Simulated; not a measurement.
MgTiMnO$_{4}$

Space group Cm; not relaxed (largest force 0.4 eV/Å); spin-polarised. Net moment 5.0 μB in the 7-atom cell of the calculation; other magnetic orders weren't tried. The cell comes from a database of computed structures, not from a measurement.

```yaml
crystal:
  lattice:
    - [-11.05508, 0.00000, 0.00000]
    - [0.00000, 3.50125, 0.00000]
    - [1.69948, 0.00000, -4.73462]
  atoms:
    - { symbol: Mg, position: [0.88153, 0.50000, 0.62796] }
    - { symbol: Mg, position: [0.38153, 0.00000, 0.62796] }
    - { symbol: Ti, position: [0.73934, 0.00000, 0.11323] }
    - { symbol: Ti, position: [0.23934, 0.50000, 0.11323] }
    - { symbol: Mn, position: [0.51620, 0.50000, 0.16261] }
    - { symbol: Mn, position: [0.01620, 0.00000, 0.16261] }
    - { symbol: O, position: [0.90878, 0.00000, 0.41803] }
    - { symbol: O, position: [0.40878, 0.50000, 0.41803] }
    - { symbol: O, position: [0.80340, 0.00000, 0.83171] }
    - { symbol: O, position: [0.30340, 0.50000, 0.83171] }
    - { symbol: O, position: [0.54798, 0.00000, 0.96269] }
    - { symbol: O, position: [0.04798, 0.50000, 0.96269] }
    - { symbol: O, position: [0.72182, 0.50000, 0.26472] }
    - { symbol: O, position: [0.22182, 0.00000, 0.26472] }
```

These are results of DFT PBE, scalar-relativistic, plane waves, PAW, not measurements.

What will a map of ρ − Σ ρ(atoms) show?

O–Ti (1.78 Å): Δρ is +0.22 e/Å³ at the midpoint (inside or at the edge of a masked core, so read it with care). Mn–O (2.02 Å): Δρ is +0.06 e/Å³ at the midpoint (close to a masked core, so read it with care). Mg–O (2.03 Å): Δρ is +0.06 e/Å³ at the midpoint (close to a masked core, so read it with care). Mn–Ti (2.99 Å): Δρ is −0.011 e/Å³ at the midpoint. Over the whole cell, outside the masked cores, the largest gain lies at the edge of the masked core of O, and the largest loss lies at the edge of the masked core of Ti. The rearranged charge, half the integral of |Δρ|, is about 0.28 e an atom. Bader charges: Mg +1.74, Ti +2.18, Mn +1.39 and O −1.38 to −1.26 e.

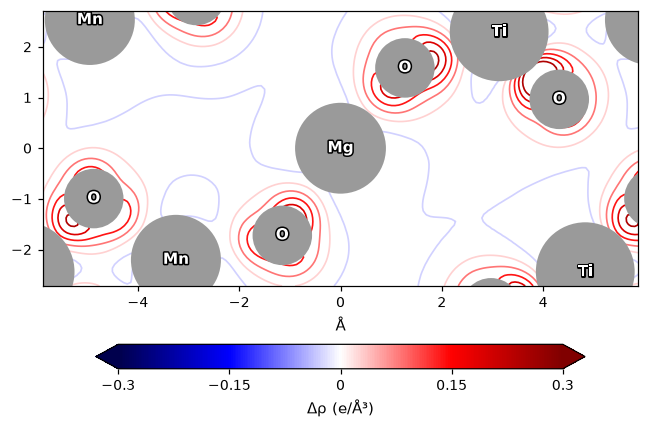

Computed deformation density: a map on the (010) plane of the conventional cell, with grey discs over the atomic cores.

Cores are masked to 0.9 Å (Mg), 1.0 Å (Ti), 0.9 Å (Mn) and 0.6 Å (O).

In a PAW calculation such maps are meaningful between the atoms, not at the nuclei.

The run behind this (7 atoms in its input) took 3.2 min (wall time) on 2 threads of Arm Neoverse N1, with a peak memory of 0.8 GiB. Launch command: `dft run input.yaml --threads 2 --pin off --max-ram 4096MiB --backend cpu --events-out ev --progress --plain --runs-dir out`. The host was shared, and the program was a development build.
